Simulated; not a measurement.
# The antisite Ba_Sn in BaSnF6 (R-3) at charge −2, part 2 of 2

How does the lattice of BaSnF6 (R-3) respond to Ba_Sn at charge −2, and which states lie at the filling edge? The model is a cell of 64 host atoms with 1 Sn taken out and 1 Ba put in.

Plane-wave PAW DFT, PBEsol; relaxation and single points of a defect supercell at fixed charge in a uniform background.

So far: Starting point; Relaxation, PBEsol.

### Step 3. Levels and charges at this geometry

Level of this step: plane-wave PAW DFT, PBEsol; single point of a charged defect supercell on the structure relaxed with PBEsol.

Defect states can disperse in a cell of this size, so the energy is taken again at a 2×2×2 shifted mesh, on the relaxed structure. This run also reports how far each state near the gap is spread.

The sampling is now a 2×2×2 shifted mesh.

Contents of qm2.point/input.yaml:

```yaml
crystal:
  checkpoint: "../qm2.relax.run"
  host: checkpoint
total_charge: -2
basis:
  ecutwfc: 420
  xc_grid: 2
hamiltonian:
  xc: pbesol
kpoints:
  mp_grid: { grid: [2, 2, 2], shift: [0.5, 0.5, 0.5] }
scf:
  occupations: { method: fermi_dirac, width: 0.01 }
  max_iter: 100
output:
  forces: true
  eigenvalues: true
  charged_corrections:
    epsilon: [2.44, 2.44, 2.55]
    static_epsilon: [10.54, 10.54, 10.08]
    defect_position: [0.75, 0.75, 0.75]
  eigenstates: { localisation: true }
  populations: true
  band_densities: [{ bands: [v1, v1] }, { bands: [c1, c1] }]
  write_density: true
  write_potential: true
  volumetric_format: npy
checkpoint:
  read: "../qm2.relax.run"
  write: "../qm2.point.run"
  compress: false
  write_wavefunctions: false
  write_every: 100000
```

Started as:

```console
dft run input.yaml --threads 4 --pin off --max-ram 7536MiB --backend cpu --events-out ev --progress --plain --runs-dir out
```

Numbers of over 12 decimals in the logs are rounded to 6 here.

The log of the run:

```text
[...]
crystal.checkpoint: the structure is that of <dir>, a `relax` run, at its step 8: its result, under pbesol at a charge of -2 e; 64 atoms read, 0 with a starting moment; crystal.structure_sha256 for this input is
[...]
Crystal: 64 atoms, lattice volume = 935.830 Å³
Basis set: ecut = 420 eV, 18341 PW (Γ), exchange–correlation on 144×144×144 points (8 copies of the dense FFT grid, shifted against one another)
Bands: 327, of which v1, the nominal top of the filled ones, is band 263 counted from 1 (262 counted from 0)
Symmetry: 1 space group operations
[...]
k-points: 4 of 8 (time reversal used)
[...]
SCF iter   4: F=-132884.395958 eV  HF=-132884.395958 eV  |F-HF|=5.15e-9  |Δ(HF+E_count)|=   1.63e-9  Δρ=1.14e-6  dr2=1.27e-8  ethr=1.90e-11  ⟨swp⟩=14.0  Hψ=10153  notcnv=0
SCF 1 converged in 4 iterations: F = -132884.395958 eV  dr2 = 1.27e-8
[...]
SCF converged after 4 iterations
Free energy (F): -132884.395958 eV
[...]
Internal energy: -132884.395958 eV  (E = F + TS)
E sigma→0 (E₀):  -132884.395958 eV
Fermi energy:    6.814249 eV
[...]
--- Forces (eV/Å), atoms counted from 1 ---
  atom   1  Ba     0.00099967    -0.00000570     0.00845728
  atom   2  Sn     0.00075621    -0.00073404     0.00010474
  [... 29 atoms left out ...]
  atom  32  F     -0.00027556     0.00013736    -0.00040004
  [... 14 atoms left out ...]
  atom  47  F      0.00008145    -0.00028047     0.00150633
  [... 4 atoms left out ...]
  atom  52  F      0.00022604     0.00005832    -0.00094500
  [... 5 atoms left out ...]
  atom  58  Ba    -0.00088863     0.00017717    -0.00042098
  atom  59  F      0.00111980    -0.00564901     0.00033351
  atom  60  F      0.00273793     0.00274425    -0.00009554
  atom  61  F      0.00411174    -0.00157255     0.00117500
  atom  62  F     -0.00418660    -0.00278822    -0.00014263
  atom  63  F     -0.00070098     0.00660608     0.00012021
  atom  64  F     -0.00450156     0.00131557    -0.00061529
  max |Σ_I F_I| component: 5.14e-6 eV/Å
[...]
F Makov-Payne    = n/a  (the rows are of the electrons' constant alone; dft place-levels tells what screens the charge)
[...]
--- Band table (eV) ---
[...]
[... further k-points left out ...]
--- Löwdin populations: 64 sites ---
  site symbol       q [e]
     0     Ba      8.1985
     1     Sn     12.0698
  [... 29 atoms left out ...]
    31      F      7.5737
  [... 14 atoms left out ...]
    46      F      7.5737
  [... 4 atoms left out ...]
    51      F      7.5737
  [... 5 atoms left out ...]
    57     Ba      8.1982
    58      F      7.7720
    59      F      7.7720
    60      F      7.7719
    61      F      7.7720
    62      F      7.7720
    63      F      7.7720
  spilling = 0.006172 (of n_electrons = 526.000000)
--- Band densities, each state counted as filled ---
  window                                       electrons  max residual (eV)  cut levels
  bands: [v1, v1]                               2.000000             1.6e-9           0
  bands: [c1, c1]                               2.000000             1.4e-4           0
```

Run time: 88 s. Hardware: 4 threads of Arm Neoverse V2, shared host; peak memory 5.1 GiB.

In the SCF lines HF is the Harris–Foulkes energy and dr2 the Hartree energy of the density residual, in eV; the loop may stop once dr2 is under the threshold and the program's other checks hold. Hψ counts applications of the Hamiltonian.

Under PBEsol at a 2×2×2 shifted mesh the largest force component on this structure is 0.01 eV/Å.

States next to the filling edge at the first k-point, on the run's own zero (eigenstates.tsv). The participation number counts the atoms that a state is spread over, of 64; bands count from 0.

| spin | band | energy (eV) | occupation | participation | largest share on | share |
| --- | --- | --- | --- | --- | --- | --- |
| both | 257 | 4.171 | 2.00 | 7.1 | F61 | 0.22 |
| both | 258 | 4.263 | 2.00 | 7.9 | F64 | 0.15 |
| both | 259 | 4.294 | 2.00 | 7.6 | F64 | 0.15 |
| both | 260 | 4.470 | 2.00 | 6.2 | F59 | 0.21 |
| both | 261 | 4.470 | 2.00 | 6.2 | F61 | 0.26 |
| both | 262 | 4.651 | 2.00 | 8.3 | F61 | 0.14 |
| both | 263 | 9.111 | 0.00 | 41.0 | Sn26 | 0.06 |
| both | 264 | 9.422 | 0.00 | 18.6 | Sn26 | 0.16 |
| both | 265 | 9.422 | 0.00 | 18.6 | Sn50 | 0.13 |
| both | 266 | 9.595 | 0.00 | 14.8 | Sn2 | 0.19 |
| both | 267 | 9.711 | 0.00 | 17.9 | Sn18 | 0.16 |

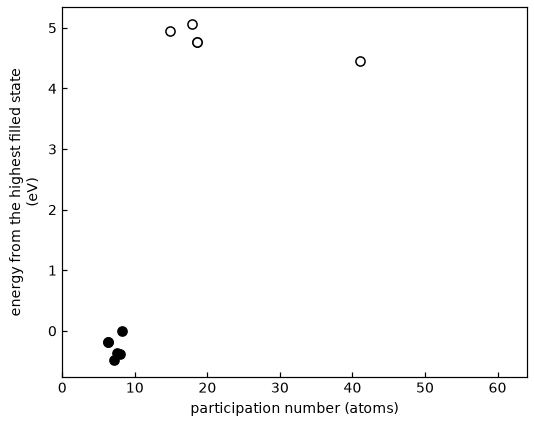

States next to the filling edge at the first k-point: energy against spread. Filled marks are occupied, open marks empty.

Under PBEsol at the first k-point of a 2×2×2 shifted mesh, the highest filled state is spread over 8 of 64 atoms, and the lowest empty one, 4.46 eV above it, is spread over 41 of 64 atoms.

Löwdin populations of the atoms near the centre, and their excess over far atoms of the same element, which can also hold differences between inequivalent host sites (the log counts sites from 0):

| atom | distance from the centre (Å) | electrons | excess |
| --- | --- | --- | --- |
| Ba58 | 0.00 | 8.198 | - |
| F63 | 2.47 | 7.772 | 0.204 |
| F62 | 2.48 | 7.772 | 0.204 |
| F61 | 2.48 | 7.772 | 0.204 |
| F64 | 2.48 | 7.772 | 0.204 |
| F60 | 2.48 | 7.772 | 0.204 |
| F59 | 2.48 | 7.772 | 0.204 |
| F32 | 3.56 | 7.574 | 0.005 |

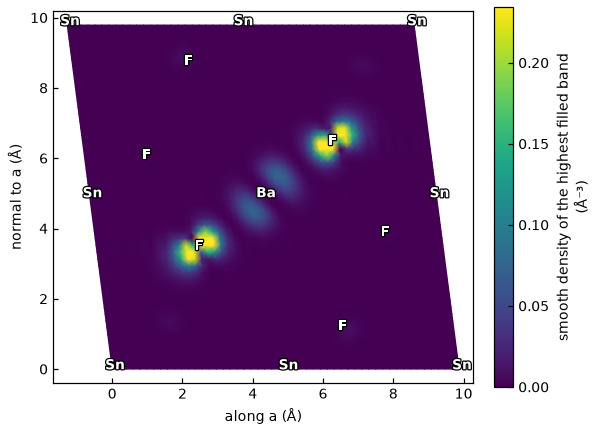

Smooth density of the highest filled band in the ac plane at fractional y = 0.750, through the centre, with atoms of Sn and F and Ba within 0.45 Å of it.

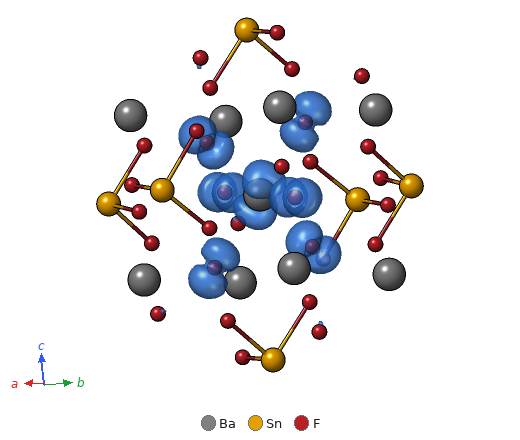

Surface of smooth density of the highest filled band = 0.039 Å⁻³, which holds about 70 % of the integral of its size. Atoms within 5.5 Å of the centre are drawn.

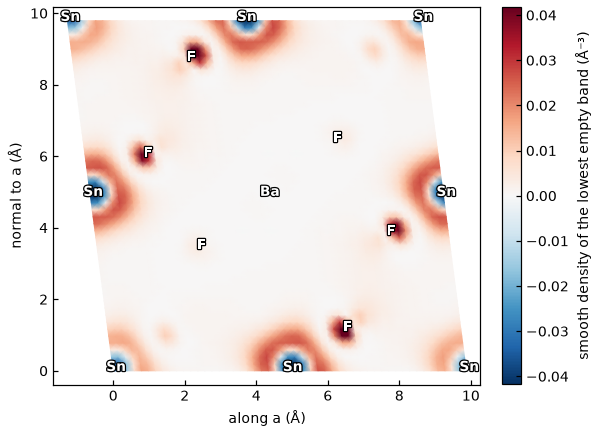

Smooth density of the lowest empty band in the ac plane at fractional y = 0.750, through the centre, with atoms of Sn and F and Ba within 0.45 Å of it.

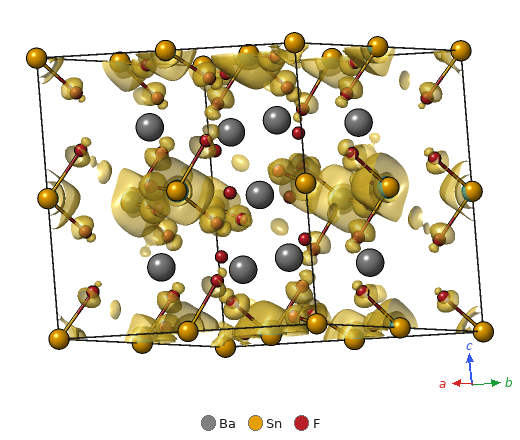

Surfaces of smooth density of the lowest empty band = ±0.011 Å⁻³, which hold about 50 % of the integral of its size. The two colours are the two signs. Bonds to atoms that aren't drawn are left out.

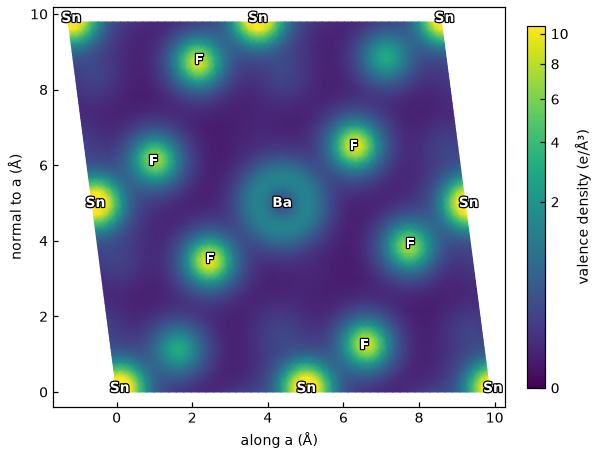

Valence density in the ac plane at fractional y = 0.750, through the centre, with atoms of Sn and F and Ba within 0.45 Å of it. It is the smooth field of the valence electrons, not physical close to the nuclei. The colour scale is stretched toward low values.

From the caveats of place-levels on the PBEsol run of this state at a 2×2×2 shifted mesh, each cut to its opening words:

- charge −2: it parts from the run at its places by a charge that spreads by about 2.4 Å along one vector (1.7 Å or more is wide), by its potential at epsilon [2.44, 2.44, [...]
- charge −2: its alignment with the host at atomic sites is doubtful: the mean over the far sites moves by -0.1476 eV from their farther parts to their nearer, more than [...]
- charge −2: the far atoms show a dipole or second moment of the defect's charge, for which the correction takes or leaves out 0.055 eV: further moments aren't read, and [...]

### Step 4. Summary of results

```yaml
charge: −2
total_moment: none, the run has no spin polarisation
energy_gained_in_the_first_finished_relaxation_of_this_state_as_set_up: 13.19 eV, from the randomly displaced start
largest_displacement_from_the_ideal_sites: 0.52 Å
neighbours_of_ba58: F 2.48, F 2.48, F 2.48, F 2.48, F 2.48, F 2.48 Å
move_of_ba58_off_its_site: 0.00 Å
highest_filled_state_at_the_first_k_point: spread over 8 of 64 atoms
lowest_empty_state_at_the_first_k_point: 4.46 eV above it, spread over 41 of 64 atoms
```

At charge −2 the cell relaxes by 13.19 eV from its start (a figure that depends in part on that start) in its first finished relaxation; after the last one (PBEsol) atoms stand up to 0.52 Å from the ideal sites; at the first k-point the highest filled state is spread over 8 of 64 atoms and the lowest empty one lies 4.46 eV above it. place-levels (PBEsol) holds charge −2 at 0 μB, and puts (−1/−2) at 1.77 eV above the valence top, with a gap of 5.25 eV. The energy fell by 13.189 eV from the randomly displaced start; against the sites as typed, F61 ends farthest off, by 0.52 Å, once the mean shift is taken out. Against a neutral run at the same places, place-levels reads the difference in charge as wide (2.37 Å where it is widest against the cell, wide from 1.68 Å); the carrier so read can be that of either run. Limits: PBEsol makes the gap too small and tends to spread out bound carriers; spin–orbit coupling, which can matter with heavy atoms, is left out.

[Logs are printed without paths, hosts, clocks, repeated set-up lines and the standing remarks that a program may print on its own settings, such as how far it seeks lower states.]

[Hosts, paths, dates, database ids (printed as entryN), source tags and the programs' standing remarks are cut or masked in the printed files.]

[A defect's name tells the site on which it was built; relaxed atoms can leave that site.]

[For some hosts the program warned that the k-mesh of the response run may be too coarse for force constants and the static dielectric constant; such warnings are not shown here.]
